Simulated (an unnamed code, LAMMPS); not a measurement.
# Glassy 47SiO2-23SrO-30Li2O (mol %) (119 atoms) in motion

Wanted: a short trajectory of glassy 47SiO2-23SrO-30Li2O (mol %) (119 atoms) with its pair distributions.

Program: the unnamed code. Level of theory: Kohn-Sham DFT, r2SCAN, PAW (set soft_2), plane waves. Results are calculated unless marked as measured.

**1. Set-up**

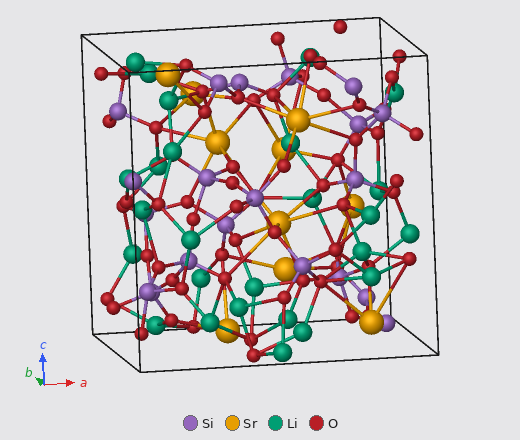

The starting structure, seen slightly off an axis (silicon purple, strontium orange, lithium teal, oxygen red). Bonds to atoms that aren't drawn are left out. Some periodic images of atoms are drawn too.

The cell holds 119 atoms: 20 Si, 10 Sr, 26 Li and 63 O. Its edges and angles: a = 11.438 Å, b = 11.438 Å, c = 11.438 Å, α = 90.0°, β = 90.0°, γ = 90.0°. 119 atoms (20 Si, 10 Sr, 26 Li, 63 O) placed at random at 2.99 g/cm³, melted at 4000 K for 10 ps at fixed volume with the Morse and Coulomb pair potential with partial charges (Pedone, Malavasi, Menziani, Cormack and Segre, J. Phys. Chem. B 110, 11780 (2006)). Quenched from 4000 K to 300 K at 25 K/ps and fixed volume, held 10 ps at zero pressure.

Limits known from the start: The quench rate of 25 K/ps far exceeds what a furnace or splat quench reaches, so expect more defects and frozen-in strain than in a real sample. The starting topology of bonds comes from the classical model. Sampling is at Γ alone, for a cell whose shortest periodic width is 11 Å.

**2. How the cell was made**

A classical potential makes the cell.

This step: classical MD, Morse and Coulomb pair potential with partial charges (Pedone, Malavasi, Menziani, Cormack and Segre, J. Phys. Chem. B 110, 11780 (2006)) (LAMMPS 22 Jul 2025 - Update 4).

The input, in.lmp:

```
# melt-quench of Si20Sr10Li26O63
units metal
atom_style charge
boundary p p p
region box block 0 11.3458 0 11.3458 0 11.3458
create_box 4 box
mass 1 28.0850   # Si
mass 2 87.6200   # Sr
mass 3 6.9400   # Li
mass 4 15.9990   # O
create_atoms 1 random 20 296163 NULL overlap 1.5 maxtry 2000
create_atoms 2 random 10 296170 NULL overlap 1.5 maxtry 2000
create_atoms 3 random 26 296177 NULL overlap 1.5 maxtry 2000
create_atoms 4 random 63 296184 NULL overlap 1.5 maxtry 2000
pair_style hybrid/overlay pedone 5.5 coul/long 8.0
pair_coeff * * coul/long
pair_coeff 1 4 pedone 0.340554 2.006700 2.100000 1   # Si-O
pair_coeff 2 4 pedone 0.019623 1.886000 3.328330 3   # Sr-O
pair_coeff 3 4 pedone 0.001114 3.429506 2.681360 1   # Li-O
pair_coeff 4 4 pedone 0.042395 1.379316 3.618701 22   # O-O
set type 1 charge 2.4
set type 2 charge 1.2
set type 3 charge 0.6
set type 4 charge -1.2
kspace_style pppm 1.0e-4
neigh_modify delay 0 every 1 check yes
thermo_style custom step time temp pe press density
thermo_modify norm yes
timestep 0.002
thermo 100
min_style cg
minimize 1e-4 1e-4 200 2000
reset_timestep 0
velocity all create 4000 296164 mom yes dist gaussian
# [... 11 lines left out ...]
fix md all nvt temp 4000 300 0.2
run 74000 post no
unfix md
thermo 1666
fix md all npt temp 300 300 0.2 iso 0 0 2
run 5000 post no
unfix md
write_dump all custom glass.dump id type xs ys zs modify sort id
```

Command:

```sh
lmp -in in.lmp -log none -nocite
```

Numbers of over 12 decimals in the logs are rounded to 6 here.

Log:

```text
LAMMPS (22 Jul 2025 - Update 4)
Created orthogonal box = (0 0 0) to (11.3458 11.3458 11.3458)
Created 20 atoms
Created 10 atoms
Created 26 atoms
Created 63 atoms
PPPM initialization ...
  G vector (1/distance) = 0.37873756
  grid = 12 12 12
  estimated relative force accuracy = 5.6769361e-05
   Step          Time           Temp          PotEng         Press         Density
         0   0              0              0.2767336      904151.84      2.9859616
        98   0.196          0             -11.325998      24016.014      2.9859616
Minimization stats:
  Stopping criterion = energy tolerance
  Energy initial, next-to-last, final =
     0.276733598608947  -11.3251229647824   -11.325998205591
  Force two-norm initial, final = 318.70505 2.0835296
  Iterations, force evaluations = 98 133
   Step          Time           Temp          PotEng         Press         Density
         0   0              4000          -11.325998      68635.069      2.9859616
       500   1              1685.3073     -11.195324      46084.181      2.9859616
      1000   2              1736.2475     -11.176973      58164.936      2.9859616
   Step          Time           Temp          PotEng         Press         Density
      1000   2              1736.2475     -11.176973      58164.936      2.9859616
      1666   3.332          4558.3412     -10.796723      135446.2       2.9859616
      2499   4.998          3893.6987     -10.810769      94218.648      2.9859616
      3332   6.664          3850.3577     -10.836246      122318.7       2.9859616
      4165   8.33           3834.7083     -10.786648      134664.19      2.9859616
      4998   9.996          3843.3166     -10.847142      126524.38      2.9859616
      5831   11.662         3961.4072     -10.907033      119219.47      2.9859616
[... 1 line left out ...]
   Step          Time           Temp          PotEng         Press         Density
[... 12 lines left out ...]
   Step          Time           Temp          PotEng         Press         Density
[... 1 line left out ...]
     81634   163.268        307.81115     -11.411896     -8435.2701      2.9017259
     83300   166.6          286.98743     -11.414689     -3479.8401      2.8874882
     84966   169.932        273.65263     -11.418695      4290.9281      2.9321569
     85000   170            272.43959     -11.416829     -2841.3851      2.9141475
```

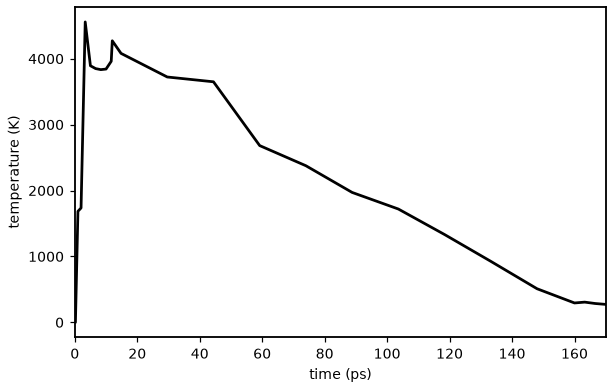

Temperature, plotted against time.

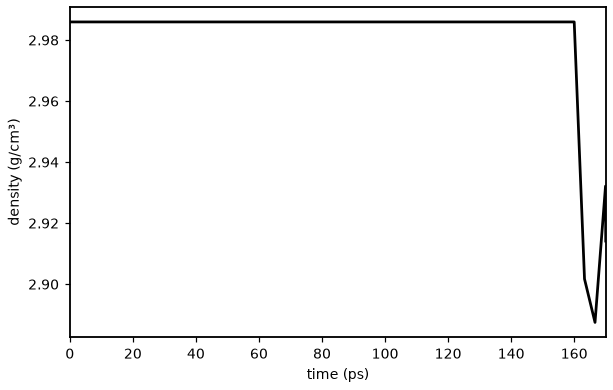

Density, plotted against time.

**3. Dynamics started at 300 K**

Without a thermostat the total energy must stay constant, which tests forces and time step. The time step is 1.0 fs.

The input, input.yaml:

```yaml
crystal:
  lattice:
    - [11.43824, 0.0, 0.0]
    - [0.0, 11.43824, 0.0]
    - [0.0, 0.0, 11.43824]
  atoms:
    - { symbol: Si, position: [0.65973, 0.79138, 0.84851] }
    - { symbol: Si, position: [0.80255, 0.38797, 0.54823] }
    - { symbol: Si, position: [0.882, 0.25342, 0.78173] }
    - { symbol: Si, position: [0.14932, 0.73572, 0.42947] }
    - { symbol: Si, position: [0.42681, 0.13492, 0.54011] }
    - { symbol: Si, position: [0.90582, 0.90526, 0.08322] }
    - { symbol: Si, position: [0.57375, 0.11251, 0.30804] }
    - { symbol: Si, position: [0.44559, 0.49845, 0.87867] }
    - { symbol: Si, position: [0.06397, 0.18593, 0.24157] }
    - { symbol: Si, position: [0.33853, 0.257, 0.91363] }
    - { symbol: Si, position: [0.23627, 0.38809, 0.30895] }
    - { symbol: Si, position: [0.76006, 0.53229, 0.20613] }
    - { symbol: Si, position: [0.92715, 0.6335, 0.03003] }
    - { symbol: Si, position: [0.09017, 0.85319, 0.75807] }
    - { symbol: Si, position: [0.41612, 0.72113, 0.37713] }
    - { symbol: Si, position: [0.0132, 0.08388, 0.6263] }
    - { symbol: Si, position: [0.30767, 0.38943, 0.58272] }
    - { symbol: Si, position: [0.14252, 0.61811, 0.18046] }
    - { symbol: Si, position: [0.75441, 0.03522, 0.9067] }
    - { symbol: Si, position: [0.86906, 0.69892, 0.68937] }
    - { symbol: Sr, position: [0.36036, 0.9661, 0.78745] }
    - { symbol: Sr, position: [0.86413, 0.86862, 0.39455] }
    - { symbol: Sr, position: [0.60161, 0.26832, 0.77309] }
    - { symbol: Sr, position: [0.54631, 0.41554, 0.41398] }
    - { symbol: Sr, position: [0.3935, 0.68398, 0.65873] }
    - { symbol: Sr, position: [0.62843, 0.83626, 0.20096] }
    - { symbol: Sr, position: [0.82208, 0.27222, 0.08507] }
    - { symbol: Sr, position: [0.65101, 0.9201, 0.58999] }
    - { symbol: Sr, position: [0.4097, 0.72494, 0.02306] }
    - { symbol: Sr, position: [0.13809, 0.05062, 0.97956] }
    - { symbol: Li, position: [0.68489, 0.49818, 0.94884] }
    - { symbol: Li, position: [0.22864, 0.91514, 0.55963] }
    - { symbol: Li, position: [0.17027, 0.66892, 0.90348] }
    - { symbol: Li, position: [0.79958, 0.09172, 0.26153] }
    - { symbol: Li, position: [0.19916, 0.45154, 0.83843] }
    - { symbol: Li, position: [0.19149, 0.03803, 0.42604] }
    - { symbol: Li, position: [0.69755, 0.64867, 0.4584] }
    - { symbol: Li, position: [0.55894, 0.38027, 0.09639] }
    - { symbol: Li, position: [0.61653, 0.54946, 0.66034] }
    - { symbol: Li, position: [0.13242, 0.92162, 0.27015] }
    - { symbol: Li, position: [0.17094, 0.22762, 0.69821] }
    - { symbol: Li, position: [0.80102, 0.28401, 0.32138] }
    - { symbol: Li, position: [0.07319, 0.29757, 0.50026] }
    - { symbol: Li, position: [0.48486, 0.0404, 0.03295] }
    - { symbol: Li, position: [0.18634, 0.83036, 0.04053] }
    - { symbol: Li, position: [0.8089, 0.12131, 0.46268] }
    - { symbol: Li, position: [0.3667, 0.18534, 0.17251] }
    - { symbol: Li, position: [0.98961, 0.45301, 0.34793] }
    - { symbol: Li, position: [0.91379, 0.59589, 0.47798] }
    - { symbol: Li, position: [0.36047, 0.94483, 0.17348] }
    - { symbol: Li, position: [0.07363, 0.32879, 0.98979] }
    - { symbol: Li, position: [0.47597, 0.5425, 0.18778] }
    - { symbol: Li, position: [0.05968, 0.4847, 0.58112] }
    - { symbol: Li, position: [0.57715, 0.18679, 0.07667] }
    - { symbol: Li, position: [0.9595, 0.47972, 0.81759] }
    - { symbol: Li, position: [0.30622, 0.4311, 0.09349] }
    - { symbol: O, position: [0.10294, 0.13441, 0.53809] }
    - { symbol: O, position: [0.74321, 0.27484, 0.48212] }
    - { symbol: O, position: [0.41208, 0.19852, 0.00736] }
    - { symbol: O, position: [0.09851, 0.86822, 0.43974] }
    - { symbol: O, position: [0.19627, 0.49889, 0.23347] }
    - { symbol: O, position: [0.41263, 0.8062, 0.26652] }
    - { symbol: O, position: [0.80189, 0.73944, 0.5688] }
    - { symbol: O, position: [0.11562, 0.84594, 0.88573] }
    - { symbol: O, position: [0.7115, 0.49118, 0.52116] }
    - { symbol: O, position: [0.56351, 0.53765, 0.82496] }
    - { symbol: O, position: [0.80249, 0.33853, 0.68791] }
    - { symbol: O, position: [0.08145, 0.98896, 0.70855] }
    - { symbol: O, position: [0.20765, 0.8038, 0.70309] }
    - { symbol: O, position: [0.6717, 0.02491, 0.36685] }
    - { symbol: O, position: [0.86626, 0.99603, 0.97686] }
    - { symbol: O, position: [0.6485, 0.21386, 0.23861] }
    - { symbol: O, position: [0.63107, 0.48607, 0.20888] }
    - { symbol: O, position: [0.37169, 0.25516, 0.57914] }
    - { symbol: O, position: [0.81613, 0.93294, 0.1859] }
    - { symbol: O, position: [0.65048, 0.06727, 0.98653] }
    - { symbol: O, position: [0.12088, 0.30064, 0.30527] }
    - { symbol: O, position: [0.53882, 0.80917, 0.77516] }
    [... 35 atom lines left out ...]
    - { symbol: O, position: [0.29259, 0.73684, 0.45906] }
    - { symbol: O, position: [0.14778, 0.70939, 0.29071] }
    - { symbol: O, position: [0.88955, 0.76942, 0.03876] }
    - { symbol: O, position: [0.72307, 0.92595, 0.82958] }
    - { symbol: O, position: [0.49914, 0.05152, 0.21412] }
    - { symbol: O, position: [0.98398, 0.19816, 0.71317] }
kpoints:
  mp_grid: { grid: [1, 1, 1] }
hamiltonian:
  xc: r2scan
scf:
  occupations: { method: gaussian, width: 0.025 }
output:
  forces: true
  stress: true
md:
  timestep: 1.0
  n_steps: 85
  ensemble: nve
  temperature: 300
  initial_velocities: maxwell_boltzmann
  seed: 2854
```

Command:

```sh
dft run input.yaml --threads 4 --pin off --max-ram 8192MiB --backend cpu --events-out ev --progress --plain --runs-dir out
```

Log:

```text
Warning: md: disabling space-group detection — thermal motion breaks the input geometry's symmetry, so no spatial operation reduces the k-mesh or symmetrises the density; time reversal is kept, so that k and −k are solved as one point where they differ and the mesh holds both, and exact exchange and, on two spinor components, a DFT+U term hold to it where the run has them: [...]
Warning: output.stress: scf.convergence.dr2_threshold = 1e-7 eV (the SCF's general default) is looser than the 1.08e-8 eV advised for a printed stress (1e-10 eV for each atom of the cell: 119, of which 108 are counted). What an SCF threshold leaves in a stress goes as its square root, and in the free energy as the threshold itself, and one threshold admits the most on a small cell: [...]
Engine: dft, aarch64-unknown-linux-gnu
Pseudopotentials: kind: paw
Pseudopotential: Si, paw, valence charge 4, recommended cutoff 500 eV (meta_gga), Si.paw
Pseudopotential: Sr, paw, valence charge 10, recommended cutoff 500 eV (meta_gga), Sr.paw
Pseudopotential: Li, paw, valence charge 3, recommended cutoff 500 eV (meta_gga), Li.paw
Pseudopotential: O, paw, valence charge 6, recommended cutoff 500 eV (meta_gga), O.paw
Functional definition: r2SCAN
  parameter k0 = 0.174
  parameter k1 = 0.065
  parameter a1 = 4.9479
  exchange = r2scan_x(k0 = k0, k1 = k1, a1 = a1)
  correlation = r2scan_c
Crystal: 119 atoms, lattice volume = 1496.503 Å³
Basis set: ecut = 500 eV, 37993 PW (Γ), exchange–correlation on 360×360×360 points (64 copies of the dense FFT grid, shifted against one another)
Bands: 437, of which v1, the nominal top of the filled ones, is band 318 counted from 1 (317 counted from 0)
Symmetry: 1 space group operations
k-points: 1
Non-local potential: Si, projectors of the file, l = 0: 2, l = 1: 2, l = 2: 2
Non-local potential: Sr, projectors of the file, l = 0: 3, l = 1: 2, l = 2: 2
Non-local potential: Li, projectors of the file, l = 0: 3, l = 1: 2, l = 2: 1
Non-local potential: O, projectors of the file, l = 0: 2, l = 1: 2, l = 2: 1
PAW form: soft (Blöchl's): semilocal exchange-correlation on the pseudo side does not see the compensation charge
PAW frozen core: Si, regenerated for the run's functional (the file was generated under x = pbe(κ = 0.804, μ = 0.219515), c = pbe(β = 0.066725))
PAW frozen core: Sr, regenerated for the run's functional (the file was generated under x = pbe(κ = 0.804, μ = 0.219515), c = pbe(β = 0.066725))
PAW frozen core: O, regenerated for the run's functional (the file was generated under x = pbe(κ = 0.804, μ = 0.219515), c = pbe(β = 0.066725))
PAW one-centre angular grid: Si, 302 points (default); XC on 160 Gauss nodes
PAW one-centre angular grid: Sr, 302 points (default); XC on 160 Gauss nodes
PAW one-centre angular grid: Li, 302 points (default); XC on 327 of its mesh's 2665 points in the sphere
PAW one-centre angular grid: O, 302 points (default); XC on 160 Gauss nodes
Initial density: superposition of atomic densities (neutral atoms: chi_scale 0, normalization atom), corrected by the library's trained network
Initial wavefunctions: pseudopotential atomic-orbital guess
Functional: x = r2scan, c = r2scan; τ floored in thin density (d = 2e-4 eV/Å³)
SCF iter   1: F=—  HF=-89638.896908 eV  |F-HF|=—  |Δ(HF+E_count)|=         —  Δρ=7.61e-3  dr2=1.01e0  dr2_τ=7.05e0  ethr=1.77e-3  ⟨swp⟩=8.0  Hψ=2397  notcnv=0  defer=49
preconditioner: auto → Resta (q_TF=auto, 2.366 Å⁻¹)  ε∞=3.0  [insulator: Δε(μ)=3.806 eV  Ē_g=16.304 eV  σ=0.025 eV  W_gap=1.00  n_scr=340 (ndim 8)  ℏωp=22.8 eV  f_vac=0.064  D(μ)=0.00/eV (n_scr^D=0)  ε∞_Penn≈3.0]
SCF iter   2: F=—  HF=-89642.114322 eV  |F-HF|=—  |Δ(HF+E_count)|=    3.22e0  Δρ=4.60e-3  dr2=2.01e-1  dr2_τ=2.74e-2  ethr=1.59e-4  ⟨swp⟩=3.0  Hψ=793  notcnv=0  defer=115
[...]
md step    15: t =    15.00 fs  T =   506.0 K  F+E_penalty+E_count = -89645.24883834 eV  E_kin = 7.718457 eV  conserved = -89637.53038180 eV  P_inst = -5.7809 GPa  (4 SCF iters)
md step    17: t =    17.00 fs  T =   480.3 K  F+E_penalty+E_count = -89644.85307189 eV  E_kin = 7.325229 eV  conserved = -89637.52784245 eV  P_inst = -6.3926 GPa  (3 SCF iters)
md step    19: t =    19.00 fs  T =   466.2 K  F+E_penalty+E_count = -89644.63855251 eV  E_kin = 7.111383 eV  conserved = -89637.52716971 eV  P_inst = -6.7721 GPa  (3 SCF iters)
md step    21: t =    21.00 fs  T =   466.5 K  F+E_penalty+E_count = -89644.64393462 eV  E_kin = 7.115682 eV  conserved = -89637.52825275 eV  P_inst = -6.8973 GPa  (4 SCF iters)
md step    23: t =    23.00 fs  T =   476.7 K  F+E_penalty+E_count = -89644.80127587 eV  E_kin = 7.271027 eV  conserved = -89637.53024855 eV  P_inst = -6.7499 GPa  (3 SCF iters)
md step    25: t =    25.00 fs  T =   488.9 K  F+E_penalty+E_count = -89644.98945913 eV  E_kin = 7.457484 eV  conserved = -89637.53197475 eV  P_inst = -6.3283 GPa  (4 SCF iters)
[...]
md step    77: t =    77.00 fs  T =   493.9 K  F+E_penalty+E_count = -89645.06178915 eV  E_kin = 7.533349 eV  conserved = -89637.52844008 eV  P_inst = -1.2293 GPa  (4 SCF iters)
md step    79: t =    79.00 fs  T =   468.2 K  F+E_penalty+E_count = -89644.66630679 eV  E_kin = 7.140862 eV  conserved = -89637.52544441 eV  P_inst = -1.7263 GPa  (3 SCF iters)
md step    81: t =    81.00 fs  T =   467.5 K  F+E_penalty+E_count = -89644.65616333 eV  E_kin = 7.130589 eV  conserved = -89637.52557408 eV  P_inst = -2.2697 GPa  (4 SCF iters)
md step    83: t =    83.00 fs  T =   491.1 K  F+E_penalty+E_count = -89645.01909811 eV  E_kin = 7.490382 eV  conserved = -89637.52871600 eV  P_inst = -2.8048 GPa  (3 SCF iters)
md step    85: t =    85.00 fs  T =   526.2 K  F+E_penalty+E_count = -89645.55932080 eV  E_kin = 8.026369 eV  conserved = -89637.53295211 eV  P_inst = -3.2473 GPa  (9 SCF iters)
[...]
SCF 87 converged in 2 iterations: F = -89645.559321 eV  dr2 = 3.41e-9
SCF converged after 2 iterations
Free energy (F): -89645.559321 eV
Harris-Foulkes:  -89645.559321 eV  (|F-HF|=1.67e-9)
Internal energy: -89645.559321 eV  (E = F + TS)
E sigma→0 (E₀):  -89645.559321 eV
Fermi energy:    6.293259 eV
--- Per-component energies (eV) ---
  E_band       = -4856.495979
  E_kinetic    = 15188.740179
  E_local      = -37777.664318  (includes V_loc(G=0)·N_el)
  E_nonlocal   = 4591.609764
  E_hartree    = 12866.919213
  E_xc         = -7642.020601
  E_vxc        = -9967.756580  (∫ρ·V_xc dr)
  E_paw        = -48220.562706  (= ΣΔE_a)
  E_vpaw       = -3244.730782  (= ΣTr[D̂ρ^β])
  E_aug_tail   = 0.063035  (compensation charges beyond the density's cutoff)
  E_vtau       = 619.404181  (kinetic-family band-sum trace: ∫τ·v_τ [+ j·A + Jᵃ·Aᵃ] dr)
  E_ewald      = -28647.642584
  E_core_change = -5.001302  (= ΣΔE_core)
  E_smearing   = -0.000000  (= −TS)
  E_closure    = 0.000000  (closes the sum)
  Σ components = -89645.559321   (vs F -89645.559321, Δ=0.00e0)
--- Forces (eV/Å), atoms counted from 1 ---
  atom   1  Si     0.48407090    -1.82513231     0.80207485
  atom   2  Si     1.02116485     0.79580185     2.03543552
  atom   3  Si     0.17212410     0.51618707    -0.62906968
  atom   4  Si     0.76081767    -0.78918900    -0.62276454
  atom   5  Si    -1.01145319    -0.98451232    -1.28207526
  atom   6  Si    -0.90646440    -2.34879817    -0.43163830
  atom   7  Si    -1.37466242     1.13672541    -0.21615028
  atom   8  Si     0.07785096     0.20942339    -1.35030846
  atom   9  Si     0.98855358     0.98640760     0.63091117
  atom  10  Si     1.46186892    -0.30122755    -0.24090920
  atom  11  Si     1.24583872    -1.40724894     1.17260345
  atom  12  Si    -1.11564489     0.47539042    -1.28565967
  atom  13  Si     0.73887401     1.45818339     0.05610990
  atom  14  Si    -1.23162229    -0.34446736     1.89173442
[...]
atom 118  O      1.47986279    -0.25211819     0.23530295
  atom 119  O     -1.24589771     1.75507631     0.33340692
  max |Σ_I F_I| component: 2.20e-4 eV/Å
--- Stress (GPa, compression-positive) ---
       -5.551993      -0.160712      -0.844008
       -0.160717      -2.210018       0.703355
       -0.843995       0.703365      -3.712940
  P = ⅓ Tr σ = -3.8250 GPa (-38.250 kbar)
--- MD trajectory: 85 steps, t = 0.0 → 85.0 fs ---
  final state: T = 526.2 K   F+E_penalty+E_count = -89645.55932080 eV   E_kin = 8.026369 eV
  conserved energy: peak-to-peak 2.172e-2 eV (1.825e-4 eV/atom) over 85.0 fs
```

The job ended after 51 min (4 threads of Arm Neoverse V1, shared host; peak memory 4.5 GiB; 3.3 h of CPU time).

The program notes that the SCF threshold is loose for the stress and it switched symmetry off.

(Part 1 of 3 ends here.)

[Logs are printed without paths, hosts, clocks, repeated set-up lines and the standing remarks that a program may print on its own settings, such as how far it seeks lower states.]

[Hosts, paths, dates, database ids (printed as entryN), source tags and the programs' standing remarks are cut or masked in the printed files.]
